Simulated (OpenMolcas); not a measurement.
**Multiconfigurational calculation, with input and output: Co³⁺**

System: Co³⁺, among 6 point charges of −1.43 e at 1.9 Å, tetragonal octahedron (D4h), axial distortion 1.1, whose field is part of the energies.
Method: state-averaged SS-CASPT2, IPEA shift 0.25, imaginary shift 0.1 hartree, closed shells 3s 3p correlated, active space 6 electrons in the shell 3d, basis ANO-RCC-VDZP, DKH2 scalar Hamiltonian, spin-orbit coupling by RASSI with atomic mean-field integrals (OpenMolcas).

**The input**
```
&GATEWAY
Coord
1

Co 0.0 0.0 0.0
Basis=ANO-RCC-VDZP
Group=XYZ
NoMove
AngMom=0.0 0.0 0.0
AMFI
XField
3 Angstrom 0
1.900000 0.000000 0.000000 -1.430000
0.000000 1.900000 0.000000 -1.430000
0.000000 0.000000 2.090000 -1.430000
&SEWARD
&RASSCF
FileOrb=start.orb
Symmetry=1
Spin=5
nActEl=6 0 0
Inactive=3 6
Ras2=5 0
CIRoot=5 5 1
SDav=5
CIMx=300
Iter=120 100
PrWF=0.3
OrbListing=Nothing
MaxOrb=0
>>> COPY $Project.JobIph JOB001
&RASSCF
FileOrb=start.orb
Symmetry=1
Spin=3
nActEl=6 0 0
Inactive=3 6
Ras2=5 0
CIRoot=45 45 1
SDav=45
CIMx=300
Iter=120 100
PrWF=0.3
OrbListing=Nothing
MaxOrb=0
>>> COPY $Project.JobIph JOB002
&RASSCF
FileOrb=start.orb
Symmetry=1
Spin=1
nActEl=6 0 0
Inactive=3 6
Ras2=5 0
CIRoot=50 50 1
SDav=50
CIMx=300
Iter=120 100
PrWF=0.3
OrbListing=Nothing
MaxOrb=0
>>> COPY $Project.JobIph JOB003
&RASSI
NrOfJobIphs=3 5 45 50
1 2 3 4 5
1 2 3 4 5 6 7 8 9 10 11 12 13 14 15 16 17 18 19 20 21 22 23 24 25 26 27
28 29 30 31 32 33 34 35 36 37 38 39 40 41 42 43 44 45
1 2 3 4 5 6 7 8 9 10 11 12 13 14 15 16 17 18 19 20 21 22 23 24 25 26 27
28 29 30 31 32 33 34 35 36 37 38 39 40 41 42 43 44 45 46 47 48 49 50
IphNames
JOB001
JOB002
JOB003
EJob
SpinOrbit
DIPRint=1.0
SOCoupling=1000.0
Subsets=2
Property=9
'ANGMOM' 1 'ANGMOM' 2 'ANGMOM' 3 'MLTPL  1' 1 'MLTPL  1' 2 'MLTPL  1' 3
'AMFI' 1 'AMFI' 2 'AMFI' 3
SOProperty=3
'ANGMOM' 1 'ANGMOM' 2 'ANGMOM' 3
>>> COPY JOB001 $Project.JobIph
&CASPT2
Multistate=5 1 2 3 4 5
NoMult
Frozen=2 3
IPEA=0.25
Imaginary=0.1
MaxIter=60
WThr=0.0 0.3 0.05
PrWF=0.5
NoMix
>>> COPY JOB002 $Project.JobIph
&CASPT2
Multistate=45 1 2 3 4 5 6 7 8 9 10 11 12 13 14 15 16 17 18 19 20 21 22
23 24 25 26 27 28 29 30 31 32 33 34 35 36 37 38 39 40 41 42 43 44 45
NoMult
Frozen=2 3
IPEA=0.25
Imaginary=0.1
MaxIter=60
WThr=0.0 0.3 0.05
PrWF=0.5
NoMix
>>> COPY JOB003 $Project.JobIph
&CASPT2
Multistate=50 1 2 3 4 5 6 7 8 9 10 11 12 13 14 15 16 17 18 19 20 21 22
23 24 25 26 27 28 29 30 31 32 33 34 35 36 37 38 39 40 41 42 43 44 45 46
47 48 49 50
NoMult
Frozen=2 3
IPEA=0.25
Imaginary=0.1
MaxIter=60
WThr=0.0 0.3 0.05
PrWF=0.5
NoMix
```

The file start.orb holds starting orbitals from an earlier step. A driver script formed the levels outside the program, from RASSI's spin-orbit matrix and the CASPT2 energies (for multi-state variants, the effective Hamiltonian), averaged over the components of each term or state. The log and the time are those of the CASPT2 step.

Hardware: 1 CPU thread, shared host.

Launched with:
```bash
OMP_NUM_THREADS=1 MOLCAS_MEM=1689 MOLCAS_PROJECT=a pymolcas a.inp > a.log  # once for each step of the input, in one work folder
```

**The program's output (extracts)**
```
--- CASPT2 ---
Orbital specifications:
      -----------------------

      Symmetry species                           1   2
                                                ag  au
      Frozen orbitals                            2   3
      Inactive orbitals                          1   3
      Active orbitals                            5   0
      Secondary orbitals                         7  13
      Deleted orbitals                           0   0
      Number of basis functions                 15  19
Type of calculation                        SS-CASPT2
      Fock operator                              state-specific
      IPEA shift                                 0.25
      Real shift                                 0.00
      Imaginary shift                            0.10
      The input orbitals will be transformed to quasi-canonical
Reference energy:       -1396.8064726139
      E2 (Non-variational):      -0.3097572584
      Shift correction:          -0.0000826377
      E2 (Variational):          -0.3098398961
      Total energy:           -1397.1163125100
      Residual norm:              0.0000001226
      Reference weight:           0.95661
      Contributions to the CASPT2 correlation energy
      Active & Virtual Only:         -0.0940767750
      One Inactive Excited:          -0.1497820099
      Two Inactive Excited:          -0.0658984735
Reference energy:       -1396.8064726139
      E2 (Non-variational):      -0.3097572584
      Shift correction:          -0.0000826377
      E2 (Variational):          -0.3098398961
      Total energy:           -1397.1163125100
      Residual norm:              0.0000001226
      Reference weight:           0.95661
      Contributions to the CASPT2 correlation energy
      Active & Virtual Only:         -0.0940767750
      One Inactive Excited:          -0.1497820099
      Two Inactive Excited:          -0.0658984735
::    CASPT2 Root  1     Total energy:  -1397.11631251
::    CASPT2 Root  2     Total energy:  -1397.11631251
::    CASPT2 Root  3     Total energy:  -1397.10939084
::    CASPT2 Root  4     Total energy:  -1397.10461070
::    CASPT2 Root  5     Total energy:  -1397.09153903
--- CASPT2 ---
Orbital specifications:
      -----------------------

      Symmetry species                           1   2
                                                ag  au
      Frozen orbitals                            2   3
      Inactive orbitals                          1   3
      Active orbitals                            5   0
      Secondary orbitals                         7  13
      Deleted orbitals                           0   0
      Number of basis functions                 15  19
Type of calculation                        SS-CASPT2
      Fock operator                              state-specific
      IPEA shift                                 0.25
      Real shift                                 0.00
      Imaginary shift                            0.10
      The input orbitals will be transformed to quasi-canonical
Reference energy:       -1396.6934459230
      E2 (Non-variational):      -0.3145087656
      Shift correction:          -0.0000824154
      E2 (Variational):          -0.3145911810
      Total energy:           -1397.0080371040
      Residual norm:              0.0000003895
      Reference weight:           0.95624
      Contributions to the CASPT2 correlation energy
      Active & Virtual Only:         -0.0942085575
      One Inactive Excited:          -0.1573619664
      Two Inactive Excited:          -0.0629382417
Reference energy:       -1396.6934459230
      E2 (Non-variational):      -0.3145087649
      Shift correction:          -0.0000824154
      E2 (Variational):          -0.3145911803
      Total energy:           -1397.0080371034
      Residual norm:              0.0000003895
      Reference weight:           0.95624
      Contributions to the CASPT2 correlation energy
      Active & Virtual Only:         -0.0942085573
      One Inactive Excited:          -0.1573619662
      Two Inactive Excited:          -0.0629382415
::    CASPT2 Root  1     Total energy:  -1397.00803710
::    CASPT2 Root  2     Total energy:  -1397.00803710
::    CASPT2 Root  3     Total energy:  -1397.00505041
::    CASPT2 Root  4     Total energy:  -1397.00379484
::    CASPT2 Root  5     Total energy:  -1397.00210706
::    CASPT2 Root  6     Total energy:  -1397.00210706
::    CASPT2 Root  7     Total energy:  -1396.99959113
::    CASPT2 Root  8     Total energy:  -1396.99987269
::    CASPT2 Root  9     Total energy:  -1396.99987269
::    CASPT2 Root 10     Total energy:  -1396.99308863
::    CASPT2 Root 11     Total energy:  -1396.99408293
::    CASPT2 Root 12     Total energy:  -1396.99838034
::    CASPT2 Root 13     Total energy:  -1396.99838034
::    CASPT2 Root 14     Total energy:  -1396.99983082
::    CASPT2 Root 15     Total energy:  -1396.98988619
::    CASPT2 Root 16     Total energy:  -1396.98700141
::    CASPT2 Root 17     Total energy:  -1396.98700141
::    CASPT2 Root 18     Total energy:  -1396.98620922
::    CASPT2 Root 19     Total energy:  -1396.98428679
::    CASPT2 Root 20     Total energy:  -1396.98428679
::    CASPT2 Root 21     Total energy:  -1396.97814175
::    CASPT2 Root 22     Total energy:  -1396.97833290
::    CASPT2 Root 23     Total energy:  -1396.97744646
::    CASPT2 Root 24     Total energy:  -1396.97744646
::    CASPT2 Root 25     Total energy:  -1396.97064862
::    CASPT2 Root 26     Total energy:  -1396.96697335
::    CASPT2 Root 27     Total energy:  -1396.96296467
::    CASPT2 Root 28     Total energy:  -1396.96281681
::    CASPT2 Root 29     Total energy:  -1396.95981784
::    CASPT2 Root 30     Total energy:  -1396.95981784
--- CASPT2 ---
Orbital specifications:
      -----------------------

      Symmetry species                           1   2
                                                ag  au
      Frozen orbitals                            2   3
      Inactive orbitals                          1   3
      Active orbitals                            5   0
      Secondary orbitals                         7  13
      Deleted orbitals                           0   0
      Number of basis functions                 15  19
Type of calculation                        SS-CASPT2
      Fock operator                              state-specific
      IPEA shift                                 0.25
      Real shift                                 0.00
      Imaginary shift                            0.10
      The input orbitals will be transformed to quasi-canonical
Reference energy:       -1396.6431798639
      E2 (Non-variational):      -0.3105193322
      Shift correction:          -0.0000736215
      E2 (Variational):          -0.3105929536
      Total energy:           -1396.9537728176
      Residual norm:              0.0000000730
      Reference weight:           0.95826
      Contributions to the CASPT2 correlation energy
      Active & Virtual Only:         -0.0927387652
      One Inactive Excited:          -0.1546531125
      Two Inactive Excited:          -0.0631274545
Reference energy:       -1396.6374103401
      E2 (Non-variational):      -0.3143789368
      Shift correction:          -0.0000795185
      E2 (Variational):          -0.3144584552
      Total energy:           -1396.9518687954
      Residual norm:              0.0000002448
      Reference weight:           0.95662
      Contributions to the CASPT2 correlation energy
      Active & Virtual Only:         -0.0935820491
      One Inactive Excited:          -0.1597415614
      Two Inactive Excited:          -0.0610553263
::    CASPT2 Root  1     Total energy:  -1396.95377282
::    CASPT2 Root  2     Total energy:  -1396.95186880
::    CASPT2 Root  3     Total energy:  -1396.95186879
::    CASPT2 Root  4     Total energy:  -1396.94860322
::    CASPT2 Root  5     Total energy:  -1396.94587985
::    CASPT2 Root  6     Total energy:  -1396.94587985
::    CASPT2 Root  7     Total energy:  -1396.94409940
::    CASPT2 Root  8     Total energy:  -1396.94240144
::    CASPT2 Root  9     Total energy:  -1396.93997736
::    CASPT2 Root 10     Total energy:  -1396.93873046
::    CASPT2 Root 11     Total energy:  -1396.94105897
::    CASPT2 Root 12     Total energy:  -1396.93655140
::    CASPT2 Root 13     Total energy:  -1396.93655140
::    CASPT2 Root 14     Total energy:  -1396.93468925
::    CASPT2 Root 15     Total energy:  -1396.92745995
::    CASPT2 Root 16     Total energy:  -1396.92745995
::    CASPT2 Root 17     Total energy:  -1396.93620307
::    CASPT2 Root 18     Total energy:  -1396.92797651
::    CASPT2 Root 19     Total energy:  -1396.92743992
::    CASPT2 Root 20     Total energy:  -1396.92377153
::    CASPT2 Root 21     Total energy:  -1396.92333939
::    CASPT2 Root 22     Total energy:  -1396.92333939
::    CASPT2 Root 23     Total energy:  -1396.91316878
::    CASPT2 Root 24     Total energy:  -1396.92138603
::    CASPT2 Root 25     Total energy:  -1396.91431778
::    CASPT2 Root 26     Total energy:  -1396.91431778
::    CASPT2 Root 27     Total energy:  -1396.90336046
::    CASPT2 Root 28     Total energy:  -1396.89711683
::    CASPT2 Root 29     Total energy:  -1396.87439390
::    CASPT2 Root 30     Total energy:  -1396.87439390
```

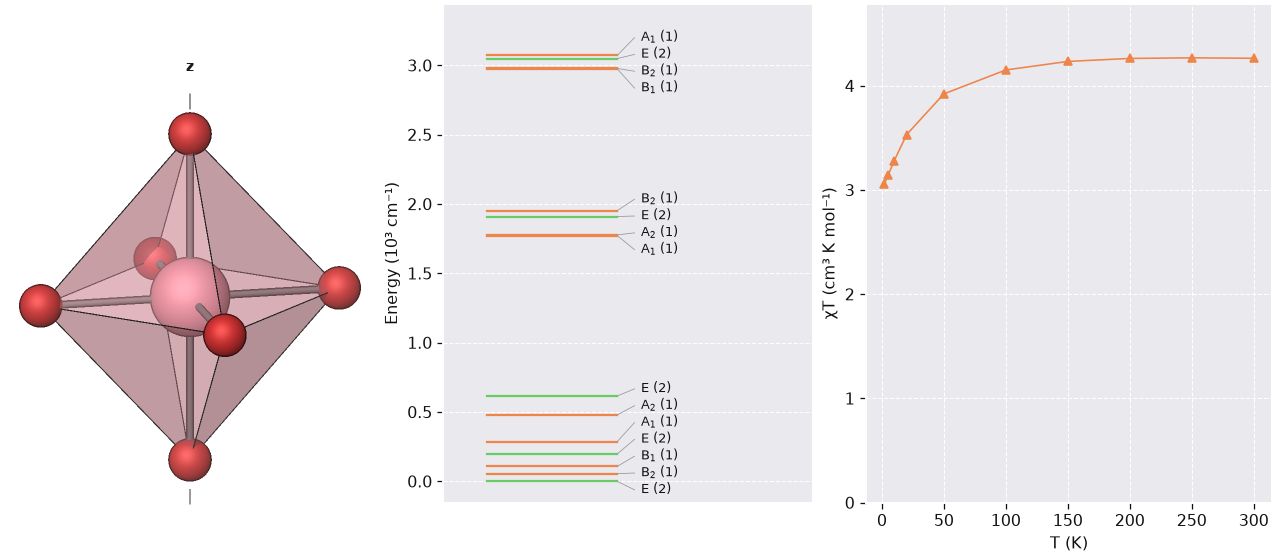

Fig. 1: Co³⁺ (3d⁶) among 6 point charges of −1.43 e at 1.9 Å, arranged as: tetragonal octahedron (D4h), axial distortion 1.1, with its levels and susceptibility. Labels give the representation in O, Td, D4 or D3 as the site allows (double group for half-integer spin) where it could be assigned and, in brackets, the degeneracy; spin-free states, where drawn, share the zero of the spin-orbit levels. Powder susceptibility by Van Vleck's formula. The ground level is E, doubly degenerate, 100 % from states of spin multiplicity 5. Its principal g values are 0.00, 0.00 and 9.80, easy-axis. The next level lies at 55 cm⁻¹ (B₂). χT is 3.06 cm³ K mol⁻¹ at 2 K and 4.26 at 300 K, an effective moment of 5.84 μB.

**Key numbers**

| quantity | value |
| --- | --- |
| outcome | converged |
| energy of the lowest spin-free term | −1397.11631 hartree |
| energy of the lowest spin-orbit level | −1397.11811 hartree |
| CASPT2 correlation energy | −0.3098 hartree |
| largest spread among components of a term | 0.0 cm⁻¹ |
| lowest reference weight | 0.946 |
| wall time | 5 s |

**Notes**

To bear in mind: point charges lack covalency, field too small at true ligand charges; small active space favours high spin, ground spin may be wrong.
